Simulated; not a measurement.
Sc: single-point calculation

Sc (Fm-3m, 1 atom in the cell), computed with DFT, PBE, PAW with the program's default frozen-core files, fully relativistic files with spin-orbit coupling.

The structure derives from an entry of the Crystallography Open Database. It belongs to a series of runs on one base structure; here: spin-orbit coupling on, PAW files. Figures and captions count atoms from 1; the log counts them from 0 in places.

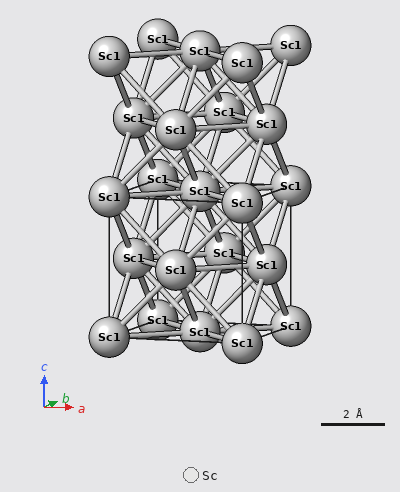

The structure as given in the input (ball-and-stick view of the cell 4 times as large as that of the calculation, set on its symmetry axes, repeated 1 × 1 × 2, seen slightly off an axis; atoms are numbered from 1 in the order of the input). An atom can appear more than once, as a periodic image. Near neighbours in the periodic cell (some may lie outside the picture): Sc has 12 Sc at 3.21 Å.

Input:
```yaml
crystal:
  lattice:
    - [0.0, 2.2705, 2.2705]
    - [2.2705, 0.0, 2.2705]
    - [2.2705, 2.2705, 0.0]
  atoms:
    - { symbol: Sc, position: [0.0, 0.0, 0.0] }
kpoints:
  mp_grid: { grid: [12, 12, 12] }
  band_path:
    path:
      - [0.0, 0.0, 0.0]
      - [0.5, 0.0, 0.5]
      - [0.625, 0.25, 0.625]
      - [0.375, 0.375, 0.75]
      - [0.0, 0.0, 0.0]
      - [0.5, 0.5, 0.5]
      - [0.5, 0.25, 0.75]
      - [0.5, 0.0, 0.5]
    npoints: 5
scf:
  occupations: { method: fermi_dirac, width: 0.03 }
hamiltonian:
  xc: pbe
  pseudopotentials: { kind: paw_fr }
output:
  forces: true
  stress: true
  eigenvalues: true
  efg: { contact_densities: true }
  write_density: true
  write_potential: true
  elf: true
  volumetric_format: npy
magnetization:
  noncollinear: true
  spin_orbit: true
```

Command:
```bash
dft run input.yaml --threads 1 --pin off --max-ram 2048MiB --backend cpu --events-out ev --progress --plain --runs-dir out
```

Log:
```
Engine: dft, aarch64-unknown-linux-gnu
Pseudopotentials: kind: paw_fr
Pseudopotential: Sc, paw_fr, valence charge 11, recommended cutoff 420 eV (normal), Sc.paw#standard-fr
Functional definition: PBE
  parameter kappa = 0.804
  parameter beta = 0.06672455060314922
  exchange = pbe_x(kappa = kappa, mu = beta*pi^2/3)
  correlation = pbe_c(beta = beta)
non-collinear run that drives no moment, with spin-orbit: no starting moment large enough to seed its density (crystal.atoms[].spin), no starting occupations that ask for one, no magnetisation constraint and no magnetic field, so the semilocal B_xc is pinned to zero
Crystal: 1 atoms, lattice volume = 23.410 Å³
Basis set: ecut = 420 eV, 459 PW (Γ), exchange–correlation on 48×48×48 points (8 copies of the dense FFT grid, shifted against one another)
Bands: 20, of which v1, the nominal top of the filled ones, is band 11 counted from 1 (10 counted from 0)
Symmetry: 48 space group operations + 48 with time reversal
Magnetic group: BNS 225.117 (UNI 1619), of the structure as read, at distance tolerance 2.9e-5 Å
k-points: 72 of 1728
Projection manifold: j_resolved (fully-relativistic pseudo-atomic orbitals)
Non-local potential: Sc, projectors of the file, l = 0: 3, l = 1: 4, l = 2: 6, l = 3: 2
PAW form: soft (Blöchl's): semilocal exchange-correlation on the pseudo side does not see the compensation charge
PAW one-centre angular grid: Sc, 590 points (default); XC on 183 of its mesh's 2593 points in the sphere
Initial density: superposition of atomic densities (chi_scale 0.1, normalization cell)
Initial wavefunctions: pseudopotential atomic-orbital guess
Functional: x = pbe(κ = 0.804, μ = 0.2195149727645171), c = pbe(β = 0.06672455060314922)
SCF iter   1: F=—  HF=-2135.847265 eV  |F-HF|=—  |Δ(HF+E_count)|=         —  Δρ=1.96e-2  dr2=1.26e-1  dr2_m=0.00e0 (ungated)  ethr=3.10e-3  |M|=0.00e0 ∫|m|=0.00e0 μB  |m|>n=0.0e0 m-floor=0.0e0 τ_xc=0.0e0  β_m=0.30  ⟨swp⟩=7.3  Hψ=4070  notcnv=0
preconditioner: auto → none  [insulator: Δε(μ)=0.078 eV  Ē_g=4.274 eV  σ=0.030 eV  W_gap=0.55  n_scr=8 (ndim 8)  ℏωp=13.3 eV  f_vac=0.000  D(μ)=1.56/eV (n_scr^D=14)  ε∞_Penn≈10.7]
SCF iter   2: F=—  HF=-2135.809817 eV  |F-HF|=—  |Δ(HF+E_count)|=   3.74e-2  Δρ=8.96e-3  dr2=2.59e-2  dr2_m=0.00e0 (ungated)  ethr=1.15e-3  |M|=0.00e0 ∫|m|=0.00e0 μB  |m|>n=0.0e0 m-floor=0.0e0 τ_xc=0.0e0  β_m=0.41  ⟨swp⟩=2.0  Hψ=1219  notcnv=0  defer=216
SCF iter   3: F=—  HF=-2135.804584 eV  |F-HF|=—  |Δ(HF+E_count)|=   5.23e-3  Δρ=3.27e-3  dr2=1.33e-3  dr2_m=0.00e0 (ungated)  ethr=2.35e-4  |M|=0.00e0 ∫|m|=0.00e0 μB  |m|>n=0.0e0 m-floor=0.0e0 τ_xc=0.0e0  β_m=0.67  ⟨swp⟩=3.0  Hψ=1162  notcnv=0  defer=216
SCF iter   4: F=—  HF=-2135.804962 eV  |F-HF|=—  |Δ(HF+E_count)|=   3.78e-4  Δρ=7.90e-4  dr2=1.78e-4  dr2_m=0.00e0 (ungated)  ethr=1.21e-5  |M|=0.00e0 ∫|m|=0.00e0 μB  |m|>n=0.0e0 m-floor=0.0e0 τ_xc=0.0e0  β_m=0.70  ⟨swp⟩=2.0  Hψ=1224  notcnv=0  defer=216
SCF iter   5: F=—  HF=-2135.804899 eV  |F-HF|=—  |Δ(HF+E_count)|=   6.32e-5  Δρ=7.58e-5  dr2=1.43e-6  dr2_m=0.00e0 (ungated)  ethr=1.62e-6  |M|=0.00e0 ∫|m|=0.00e0 μB  |m|>n=0.0e0 m-floor=0.0e0 τ_xc=0.0e0  β_m=0.85  ⟨swp⟩=2.1  Hψ=925  notcnv=0  defer=216
SCF iter   6: F=—  HF=-2135.804898 eV  |F-HF|=—  |Δ(HF+E_count)|=   4.35e-7  Δρ=9.23e-6  dr2=2.46e-8  dr2_m=0.00e0 (ungated)  ethr=9.09e-10  |M|=0.00e0 ∫|m|=0.00e0 μB  |m|>n=0.0e0 m-floor=0.0e0 τ_xc=0.0e0  β_m=0.77  ⟨swp⟩=10.0  Hψ=4432  notcnv=0
SCF iter   7: F=-2135.804898 eV  HF=-2135.804898 eV  |F-HF|=4.71e-10  |Δ(HF+E_count)|=   7.04e-9  Δρ=1.64e-6  dr2=7.10e-10  dr2_m=0.00e0 (ungated)  ethr=2.24e-10  |M|=0.00e0 ∫|m|=0.00e0 μB  |m|>n=0.0e0 m-floor=0.0e0 τ_xc=0.0e0  ⟨swp⟩=3.6  Hψ=2827  notcnv=0
SCF 1 converged in 7 iterations: F = -2135.804898 eV  dr2 = 7.10e-10
  greatest PAW one-centre occupation: 0.998 electrons in one spin orbital (limit 2), on the Sc atom at site 0 (counted from 0), in its partial waves of l = 0
NSCF: frozen V_eff on 36 k-points
SCF converged after 7 iterations
Magnetization: |M| = 0.0000 μB,  M = (+0.0000, +0.0000, +0.0000) μB
Absolute magnetization: 0.0000 μB (∫|m|)
  site 0: m = (+0.0000, +0.0000, +0.0000) μB, |m| = 0.0000 μB  (R = 1.32 Å)
Free energy (F): -2135.804898 eV
Harris-Foulkes:  -2135.804898 eV  (|F-HF|=4.71e-10)
Internal energy: -2135.800048 eV  (E = F + TS)
E sigma→0 (E₀):  -2135.802473 eV
Entropy (-TS):   -0.004850 eV (-4.850 meV/atom)
Fermi energy:    9.921346 eV
--- Per-component energies (eV) ---
  E_band       = -160.731910
  E_kinetic    = 261.292573
  E_local      = -822.037292  (includes V_loc(G=0)·N_el)
  E_nonlocal   = 83.697332
  E_hartree    = 280.930848
  E_xc         = -104.341617
  E_vxc        = -129.172629  (∫ρ·V_xc dr)
  E_paw        = -955.748530  (= ΣΔE_a)
  E_vpaw       = -116.374392  (= ΣTr[D̂ρ^β])
  E_aug_tail   = 0.000009  (compensation charges beyond the density's cutoff)
  E_ewald      = -879.593372
  E_smearing   = -0.004850  (= −TS)
  E_closure    = -0.000000  (closes the sum)
  Σ components = -2135.804898   (vs F -2135.804898, Δ=0.00e0)
--- Forces (eV/Å), atoms counted from 1 ---
  atom   1  Sc    -0.00000000     0.00000000    -0.00000000
  max |Σ_I F_I| component: 2.52e-29 eV/Å
--- Stress (GPa, compression-positive) ---
        2.945088       0.000000      -0.000000
       -0.000000       2.945088      -0.000000
        0.000000       0.000000       2.945088
  P = ⅓ Tr σ = 2.9451 GPa (29.451 kbar)
--- PAW observables at the nuclei: V_zz in 10²¹ V/m², potentials from the cell's mean, atoms counted from 1 ---
  atom   1  Sc V_zz =    +0.000000   η = 0.0000   by run symmetry: forbidden
            electrostatic potential = -2369.248300 V   contact ρ = 48574.155567 e/Å³
--- Band table (eV; the first three rows and the last of 72) ---
  k-point 0: bands = ["-39.3814", "-39.3814", "-18.1094", "-18.1094", "-17.5940", "-17.5940", "-17.5940", "-17.5940", "4.6414", "4.6414", "11.5652", "11.5652", "11.5652", "11.5652", "11.5831", "11.5831", "13.0458", "13.0458", "13.0458", "13.0458"]
  k-point 1: bands = ["-39.3765", "-39.3765", "-18.1229", "-18.1229", "-17.6172", "-17.6172", "-17.5982", "-17.5982", "4.8248", "4.8248", "11.4317", "11.4317", "11.6322", "11.6322", "11.6462", "11.6462", "12.9963", "12.9963", "12.9987", "12.9987"]
  k-point 2: bands = ["-39.3631", "-39.3631", "-18.1631", "-18.1631", "-17.6762", "-17.6762", "-17.6096", "-17.6096", "5.3515", "5.3515", "11.0847", "11.0847", "11.7644", "11.7644", "11.7841", "11.7841", "12.9350", "12.9350", "12.9444", "12.9444"]
  k-point 71: bands = ["-39.2834", "-39.2834", "-18.3672", "-18.3672", "-17.9034", "-17.9034", "-17.8073", "-17.8073", "9.1974", "9.1974", "10.1375", "10.1375", "10.1518", "10.1518", "12.5392", "12.5392", "14.2526", "14.2526", "17.1131", "17.1131"]
```

File rho_z.tsv:
```
# z_ang	rho[e/angstrom^3]	m_x[e/angstrom^3]	m_y[e/angstrom^3]	m_z[e/angstrom^3]	m_norm[e/angstrom^3]
# format = dft-planar-average/11
# lattice	0.000000000	2.270500000	2.270500000
# lattice	2.270500000	0.000000000	2.270500000
# lattice	2.270500000	2.270500000	0.000000000
# sites	1
# site	21	0.000000000	0.000000000	0.000000000
0.000000	1.076583e0	0.000000e0	0.000000e0	0.000000e0	0.000000e0
0.133790	1.045618e0	0.000000e0	0.000000e0	0.000000e0	0.000000e0
0.267581	9.539527e-1	0.000000e0	0.000000e0	0.000000e0	0.000000e0
0.401371	8.099817e-1	0.000000e0	0.000000e0	0.000000e0	0.000000e0
0.535162	6.359554e-1	0.000000e0	0.000000e0	0.000000e0	0.000000e0
0.668952	4.644831e-1	0.000000e0	0.000000e0	0.000000e0	0.000000e0
0.802743	3.245039e-1	0.000000e0	0.000000e0	0.000000e0	0.000000e0
0.936533	2.288863e-1	0.000000e0	0.000000e0	0.000000e0	0.000000e0
1.070324	1.733657e-1	0.000000e0	0.000000e0	0.000000e0	0.000000e0
1.204114	1.449652e-1	0.000000e0	0.000000e0	0.000000e0	0.000000e0
1.337905	1.314306e-1	0.000000e0	0.000000e0	0.000000e0	0.000000e0
1.471695	1.254187e-1	0.000000e0	0.000000e0	0.000000e0	0.000000e0
1.605486	1.237057e-1	0.000000e0	0.000000e0	0.000000e0	0.000000e0
1.739276	1.254187e-1	0.000000e0	0.000000e0	0.000000e0	0.000000e0
1.873067	1.314306e-1	0.000000e0	0.000000e0	0.000000e0	0.000000e0
2.006857	1.449652e-1	0.000000e0	0.000000e0	0.000000e0	0.000000e0
2.140648	1.733657e-1	0.000000e0	0.000000e0	0.000000e0	0.000000e0
2.274438	2.288863e-1	0.000000e0	0.000000e0	0.000000e0	0.000000e0
2.408229	3.245039e-1	0.000000e0	0.000000e0	0.000000e0	0.000000e0
2.542019	4.644831e-1	0.000000e0	0.000000e0	0.000000e0	0.000000e0
2.675810	6.359554e-1	0.000000e0	0.000000e0	0.000000e0	0.000000e0
2.809600	8.099817e-1	0.000000e0	0.000000e0	0.000000e0	0.000000e0
2.943391	9.539527e-1	0.000000e0	0.000000e0	0.000000e0	0.000000e0
3.077181	1.045618e0	0.000000e0	0.000000e0	0.000000e0	0.000000e0
```

File v_z.tsv:
```
# z_ang	v_es[eV]	v_tot[eV]	b_x[eV]	b_y[eV]	b_z[eV]
# format = dft-planar-average/11
# xc	pbe
# density_cutoff_ev	1680
# datasets	Sc=:simpson_from_first_knot:soft
# lattice	0.000000000	2.270500000	2.270500000
# lattice	2.270500000	0.000000000	2.270500000
# lattice	2.270500000	2.270500000	0.000000000
# sites	1
# site	21	0.000000000	0.000000000	0.000000000
0.000000	-4.104315e0	-1.600240e1	0.000000e0	0.000000e0	0.000000e0
0.133790	-3.720014e0	-1.554728e1	0.000000e0	0.000000e0	0.000000e0
0.267581	-2.621896e0	-1.424171e1	0.000000e0	0.000000e0	0.000000e0
0.401371	-9.626969e-1	-1.224511e1	0.000000e0	0.000000e0	0.000000e0
0.535162	1.033850e0	-9.795109e0	0.000000e0	0.000000e0	0.000000e0
0.668952	3.115095e0	-7.172542e0	0.000000e0	0.000000e0	0.000000e0
0.802743	5.055464e0	-4.643403e0	0.000000e0	0.000000e0	0.000000e0
0.936533	6.720636e0	-2.419077e0	0.000000e0	0.000000e0	0.000000e0
1.070324	8.085586e0	-6.118212e-1	0.000000e0	0.000000e0	0.000000e0
1.204114	9.167918e0	7.603513e-1	0.000000e0	0.000000e0	0.000000e0
1.337905	9.935864e0	1.654679e0	0.000000e0	0.000000e0	0.000000e0
1.471695	1.036189e1	2.066859e0	0.000000e0	0.000000e0	0.000000e0
1.605486	1.049508e1	2.166386e0	0.000000e0	0.000000e0	0.000000e0
1.739276	1.036189e1	2.066859e0	0.000000e0	0.000000e0	0.000000e0
1.873067	9.935864e0	1.654679e0	0.000000e0	0.000000e0	0.000000e0
2.006857	9.167918e0	7.603513e-1	0.000000e0	0.000000e0	0.000000e0
2.140648	8.085586e0	-6.118212e-1	0.000000e0	0.000000e0	0.000000e0
2.274438	6.720636e0	-2.419077e0	0.000000e0	0.000000e0	0.000000e0
2.408229	5.055464e0	-4.643403e0	0.000000e0	0.000000e0	0.000000e0
2.542019	3.115095e0	-7.172542e0	0.000000e0	0.000000e0	0.000000e0
2.675810	1.033850e0	-9.795109e0	0.000000e0	0.000000e0	0.000000e0
2.809600	-9.626969e-1	-1.224511e1	0.000000e0	0.000000e0	0.000000e0
2.943391	-2.621896e0	-1.424171e1	0.000000e0	0.000000e0	0.000000e0
3.077181	-3.720014e0	-1.554728e1	0.000000e0	0.000000e0	0.000000e0
```

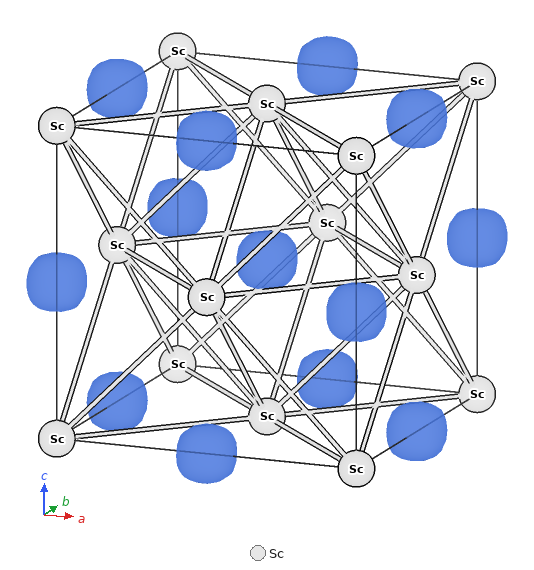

Isosurface of the ELF at 0.7 (blue), seen slightly off an axis. Core shells and regions of very low density are left out. Sticks mark near contacts. The outline is the cell set on symmetry axes. Profiles from the grid: Sc–Sc (3.21 Å): the ELF is about 0.25 at the midpoint (no localised pair between them). The fields are those of the smooth PAW valence density.

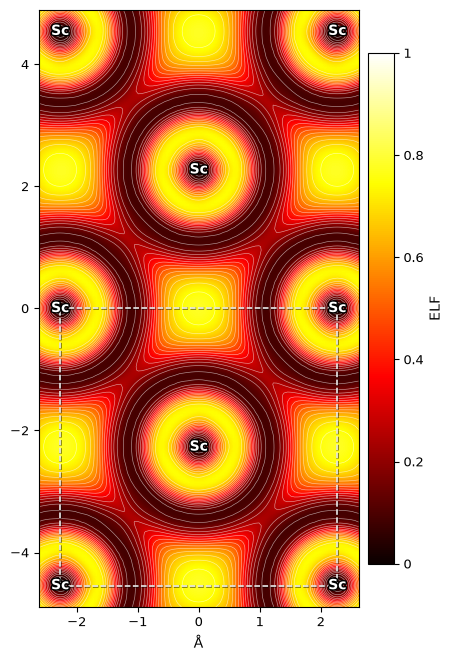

ELF on the (100) plane of the conventional cell. Atoms in the plane: Sc. Sc–Sc (3.21 Å): the ELF is about 0.25 at the midpoint (no shared electron pair).  The strong features right at Sc lie inside the PAW spheres (semicore, d or f shells) and say nothing about bonding.

Results in brief:

```csv
quantity,value
outcome,converged
space group (tolerance 0.01 Å),Fm-3m (225)
electrons treated,11
free energy,−2135.8049 eV
Fermi energy,9.921 eV
net moment of the cell,0.00 μB
integrated absolute moment,0.00 μB
pressure,2.95 GPa
field gradient V_zz (10²¹ V/m²),zero at all sites
largest force (length of the vector),under 0.001 eV/Å
hardware,"1 thread of Arm Neoverse V1, 24 GiB of memory available, shared host"
wall time,12 s
peak memory,0.43 GiB
```
